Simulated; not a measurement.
# CH₄ClFSSi: single points with varied inputs, part 2 of 2

Gaussian basis; the settings change from run to run. Earlier steps stand in the parts before.

### 7 PBE-QIDH/x2c-TZVPPall

Set apart from the defaults: multiplicity 3.

Contents of in.yaml:

```yaml
crystal:
  periodic: [false, false, false]
  atoms:
    - {symbol: C, position_ang: [-0.662049, -1.024756, -0.933001]}
    - {symbol: S, position_ang: [0.780273, -1.101973, 0.172852]}
    - {symbol: Si, position_ang: [0.740973, 0.828695, 0.986133]}
    - {symbol: F, position_ang: [-0.567409, 1.071671, 1.859634]}
    - {symbol: Cl, position_ang: [0.691770, 2.269066, -0.462925]}
    - {symbol: H, position_ang: [-0.708620, -1.988791, -1.437376]}
    - {symbol: H, position_ang: [-1.578893, -0.871801, -0.366482]}
    - {symbol: H, position_ang: [-0.536576, -0.236460, -1.673464]}
    - {symbol: H, position_ang: [1.929130, 1.008051, 1.837529]}
basis:
  gaussian: {orbitals: x2c-TZVPPall}
magnetization: {spin_polarized: true, initial_magnetization: 2}
hamiltonian: {xc: {name: PBE-QIDH}}
output: {forces: true}
```

The run is started by

```
$ dft run in.yaml --threads 4 --pin off --events-out ev --progress --plain --max-ram 10444MiB
```

The program printed (excerpt; [...] marks lines left out):

```text
Functional definition: PBE-QIDH
  name "PBE-QIDH"
  cite "Brémond, Sancho-García, Pérez-Jiménez & Adamo, J. Chem. Phys. 141, 031101 (2014) doi:10.1063/1.4890314"
  cite "Perdew, Burke & Ernzerhof, Phys. Rev. Lett. 77, 3865 (1996) doi:10.1103/PhysRevLett.77.3865"
[...]
1460 factors; integrals over basis functions are off by at most 9.8e-4 eV
[...]
mean field -35111.75461511 eV, -1290.3331825033 hartree, gradient 9.8e-6 eV, S^2 2.015878; 4 other end points of the search recorded, 0 dependent functions left out
17 core orbitals not correlated: weight in the atoms' cores, before any rotation towards them, 1.000 or more for the frozen orbitals, at most 0.000 for the correlated occupied ones
reference -35111.75462812 eV, -1290.3331829814 hartree; 17, 15 occupied and 210, 212 virtual orbitals, 1460 factors
second order -27.47499426 eV of doubles, -0.00000000 eV of singles
[...]
Total energy: -35120.91295954 eV, -1290.6697454534 hartree
Relativity: scalar
Atom 0 at    -0.662049    -1.024756    -0.933001 Å, force    -1.984828    -0.614181    -1.964415 eV/Å
Atom 1 at     0.780273    -1.101973     0.172852 Å, force     1.912901    -0.478904     1.401491 eV/Å
Atom 2 at     0.740973     0.828695     0.986133 Å, force    -0.026375     0.733734     0.595349 eV/Å
Atom 3 at    -0.567409     1.071671     1.859634 Å, force     0.197194    -0.279296     0.211764 eV/Å
Atom 4 at     0.691770     2.269066    -0.462925 Å, force     0.281060     0.176438    -0.252456 eV/Å
Atom 5 at    -0.708620    -1.988791    -1.437376 Å, force    -0.096024    -0.045058    -0.082726 eV/Å
Atom 6 at    -1.578893    -0.871801    -0.366482 Å, force    -0.005455     0.205893     0.144656 eV/Å
Atom 7 at    -0.536576    -0.236460    -1.673464 Å, force     0.002738     0.194899     0.103554 eV/Å
Atom 8 at     1.929130     1.008051     1.837529 Å, force    -0.281210     0.106474    -0.157217 eV/Å
Dipole moment:     0.069615    -0.303545    -0.105088 e Å
```

Wall time 41 s (4 threads of Arm Neoverse V1, shared host); peak memory 1.2 GiB.

Largest force 2.859 eV/Å, dipole 1.58 D, ⟨S²⟩ 2.016.

### 8 HSE06/def2-mTZVPP

This run has relativity set to scalar.

in.yaml, as its differences from that of step 7:

```diff
@@ -13,5 +13,4 @@
 basis:
-  gaussian: {orbitals: x2c-TZVPPall}
-magnetization: {spin_polarized: true, initial_magnetization: 2}
-hamiltonian: {xc: {name: PBE-QIDH}}
+  gaussian: {orbitals: def2-mTZVPP}
+hamiltonian: {xc: {name: HSE06}, pseudopotentials: {relativity: scalar}}
 output: {forces: true}
```

Same command.

The program printed (excerpt; [...] marks lines left out):

```text
Functional definition: HSE06
  name "HSE06"
  cite "Heyd, Scuseria & Ernzerhof, J. Chem. Phys. 118, 8207 (2003) doi:10.1063/1.1564060"
  cite "Krukau, Vydrov, Izmaylov & Scuseria, J. Chem. Phys. 125, 224106 (2006) doi:10.1063/1.2404663"
  cite "Heyd & Scuseria, J. Chem. Phys. 120, 7274 (2004) doi:10.1063/1.1668634"
  cite "Ernzerhof & Perdew, J. Chem. Phys. 109, 3313 (1998) doi:10.1063/1.476928"
  cite "Perdew, Burke & Ernzerhof, Phys. Rev. Lett. 77, 3865 (1996) doi:10.1103/PhysRevLett.77.3865"
  parent pbe
[...]
  # The whole range is PBE's own exchange, as in plane waves. The composition of these papers is wPBEh.
[...]
1310 factors; integrals over basis functions are off by at most 1.1e-3 eV
103 factors; integrals over basis functions are off by at most 2.8e-7 eV
[...]
Total energy: -35122.72496542 eV, -1290.7363354412 hartree
Relativity: scalar
Atom 0 at    -0.662049    -1.024756    -0.933001 Å, force    -0.178121    -0.005150    -0.135885 eV/Å
Atom 1 at     0.780273    -1.101973     0.172852 Å, force     0.203986    -0.144403     0.102933 eV/Å
Atom 2 at     0.740973     0.828695     0.986133 Å, force     0.236768    -0.047532     0.102925 eV/Å
Atom 3 at    -0.567409     1.071671     1.859634 Å, force    -0.192968     0.043001     0.126643 eV/Å
Atom 4 at     0.691770     2.269066    -0.462925 Å, force    -0.001407     0.161291    -0.137740 eV/Å
Atom 5 at    -0.708620    -1.988791    -1.437376 Å, force    -0.007983    -0.019730    -0.016814 eV/Å
Atom 6 at    -1.578893    -0.871801    -0.366482 Å, force    -0.027570    -0.003032     0.008417 eV/Å
Atom 7 at    -0.536576    -0.236460    -1.673464 Å, force    -0.001478     0.015705    -0.025452 eV/Å
Atom 8 at     1.929130     1.008051     1.837529 Å, force    -0.031227    -0.000150    -0.025027 eV/Å
Dipole moment:    -0.067848    -0.196818    -0.194618 e Å
```

Run time: 2.9 s. Hardware: 4 threads of Arm Neoverse V1, shared host; peak memory 0.44 GiB.

Largest force 0.270 eV/Å, dipole 1.37 D.

### 9 rPW86-PBE/def2-mTZVP

Options: density fitting with cc-pVTZ-jkfit, a grid of angular degree 47, a point charge of 0.50 e beside it, relativity set to scalar.

in.yaml, as its differences from that of step 8:

```diff
@@ -13,4 +13,4 @@
 basis:
-  gaussian: {orbitals: def2-mTZVPP}
-hamiltonian: {xc: {name: HSE06}, pseudopotentials: {relativity: scalar}}
+  gaussian: {orbitals: def2-mTZVP, fitting: {mean_field: cc-pVTZ-jkfit}, final_grid: {core_spheres: 20, valence_spheres: 16, degree: 47}, point_charges: [{charge: 0.50, position_ang: [5.602, -0.898, 0.585]}]}
+hamiltonian: {xc: {name: rPW86-PBE}, pseudopotentials: {relativity: scalar}}
 output: {forces: true}
```

Same command.

The program printed (excerpt; [...] marks lines left out):

```text
Functional definition: rPW86-PBE
  name "rPW86-PBE"
  cite "Murray, Lee & Langreth, J. Chem. Theory Comput. 5, 2754 (2009) doi:10.1021/ct900365q"
  cite "Perdew, Burke & Ernzerhof, Phys. Rev. Lett. 77, 3865 (1996) doi:10.1103/PhysRevLett.77.3865"
  parent pbe
[...]
641 factors; integrals over basis functions are off by at most 1.7e-1 eV
[...]
mean field -35173.03997434 eV, -1292.5853779141 hartree, gradient 4.9e-5 eV, S^2 0.000000; 0 other end points of the search recorded, 0 dependent functions left out
[...]
reference -35173.04008354 eV, -1292.5853819271 hartree; 33, 33 occupied and 83, 83 virtual orbitals, 641 factors
Total energy: -35173.04008354 eV, -1292.5853819271 hartree
Relativity: scalar
Atom 0 at    -0.662049    -1.024756    -0.933001 Å, force    -0.412684    -0.026120    -0.372262 eV/Å
Atom 1 at     0.780273    -1.101973     0.172852 Å, force     0.671750    -0.547935     0.307531 eV/Å
Atom 2 at     0.740973     0.828695     0.986133 Å, force     0.620409    -0.013336     0.000687 eV/Å
Atom 3 at    -0.567409     1.071671     1.859634 Å, force    -0.846512     0.137036     0.640246 eV/Å
Atom 4 at     0.691770     2.269066    -0.462925 Å, force     0.060810     0.502700    -0.460643 eV/Å
Atom 5 at    -0.708620    -1.988791    -1.437376 Å, force    -0.053917    -0.078545    -0.073769 eV/Å
Atom 6 at    -1.578893    -0.871801    -0.366482 Å, force    -0.109882     0.001934     0.022679 eV/Å
Atom 7 at    -0.536576    -0.236460    -1.673464 Å, force    -0.047877     0.056776    -0.112894 eV/Å
Atom 8 at     1.929130     1.008051     1.837529 Å, force     0.130245    -0.025705     0.057913 eV/Å
Dipole moment:    -0.186494    -0.170357    -0.221076 e Å
```

It took 2 s on 4 threads of Arm Neoverse V1, shared host; peak memory 0.44 GiB.

Largest force 1.070 eV/Å, dipole 1.61 D.

### 10 B3LYP5/6-31G

in.yaml, as its differences from that of step 9:

```diff
@@ -13,4 +13,3 @@
 basis:
-  gaussian: {orbitals: def2-mTZVP, fitting: {mean_field: cc-pVTZ-jkfit}, final_grid: {core_spheres: 20, valence_spheres: 16, degree: 47}, point_charges: [{charge: 0.50, position_ang: [5.602, -0.898, 0.585]}]}
-hamiltonian: {xc: {name: rPW86-PBE}, pseudopotentials: {relativity: scalar}}
-output: {forces: true}
+  gaussian: {orbitals: 6-31G}
+hamiltonian: {xc: {name: B3LYP5}}
```

The command is unchanged.

The program printed (excerpt; [...] marks lines left out):

```text
Functional definition: B3LYP5
  name "B3LYP5"
  cite "Stephens, Devlin, Chabalowski & Frisch, J. Phys. Chem. 98, 11623 (1994) doi:10.1021/j100096a001"
  cite "Becke, Phys. Rev. A 38, 3098 (1988) doi:10.1103/PhysRevA.38.3098"
  cite "Lee, Yang & Parr, Phys. Rev. B 37, 785 (1988) doi:10.1103/PhysRevB.37.785"
  cite "Vosko, Wilk & Nusair, Can. J. Phys. 58, 1200 (1980) doi:10.1139/p80-159"
[...]
750 factors; integrals over basis functions are off by at most 2.0e-4 eV
[...]
mean field -35047.49131828 eV, -1287.9715499041 hartree, gradient 6.0e-6 eV, S^2 0.000000; 0 other end points of the search recorded, 0 dependent functions left out
reference -35047.49155874 eV, -1287.9715587406 hartree; 33, 33 occupied and 32, 32 virtual orbitals, 750 factors
Total energy: -35047.49155874 eV, -1287.9715587406 hartree
```

Run time: 0.95 s. Hardware: 4 threads of Arm Neoverse V1, shared host; peak memory 0.44 GiB.

### 11 All runs side by side

| level | charge | multiplicity | geometry | functions | energy (eV) | time |
| --- | --- | --- | --- | --- | --- | --- |
| B3LYP5/x2c-TZVPPall | 1 | 2 | relaxed | 244 | -35134.313 | 40 s |
| SPW92/def2-mTZVPP | -1 | 2 | shaken | 144 | -34918.997 | 2 s |
| rPW86-PBE/cc-pVDZ | 1 | 2 | scaled | 102 | -35082.809 | 8.5 s |
| r2SCAN/6-31G* | 0 | 1 | shaken | 95 | -35052.941 | 4.4 s |
| wB97X-V/x2c-TZVPPall | 0 | 1 | relaxed, point charge | 244 | -35143.425 | 8 s |
| PBE-QIDH/x2c-TZVPPall | 0 | 3 | relaxed | 244 | -35120.913 | 41 s |
| HSE06/def2-mTZVPP | 0 | 1 | relaxed | 144 | -35122.725 | 2.9 s |
| rPW86-PBE/def2-mTZVP | 0 | 1 | relaxed, point charge | 116 | -35173.040 | 2 s |
| B3LYP5/6-31G | 0 | 1 | relaxed | 65 | -35047.492 | 0.95 s |

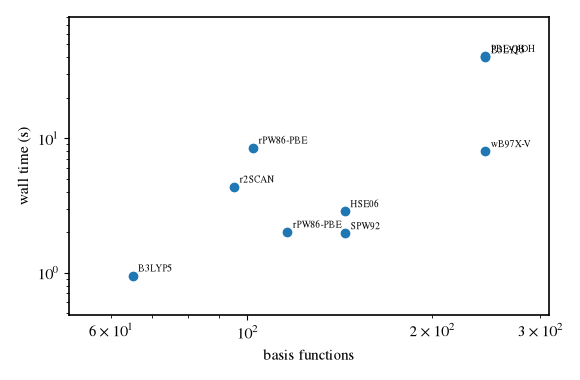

Wall time against the number of basis functions (shared host).

### 12 Outcome

What follows sums up all 2 parts.

```
                                         quantity                        value
                                             runs                            9
                                         quickest         B3LYP5/6-31G, 0.95 s
                                          slowest  PBE-QIDH/x2c-TZVPPall, 41 s
spread of total energies, same state and geometry                      75.2 eV
```

**Reading.** PBE-QIDH/x2c-TZVPPall took 43 times as long as B3LYP5/6-31G. The jobs differ in tasks and options as well as level. The totals spread over 75 eV; they can't be compared across methods or bases. Some of these runs are scalar-relativistic and others not, which shifts the totals of all-electron atoms past neon by eV; core potentials, where a basis has them, take the core out of the total altogether. At the PBE0-D4/def2-TZVP geometry and in the same state, runs without warnings or point charges leave forces up to 0.27 eV/Å (HSE06/def2-mTZVPP), against 2.8 eV/Å where the atoms were moved.
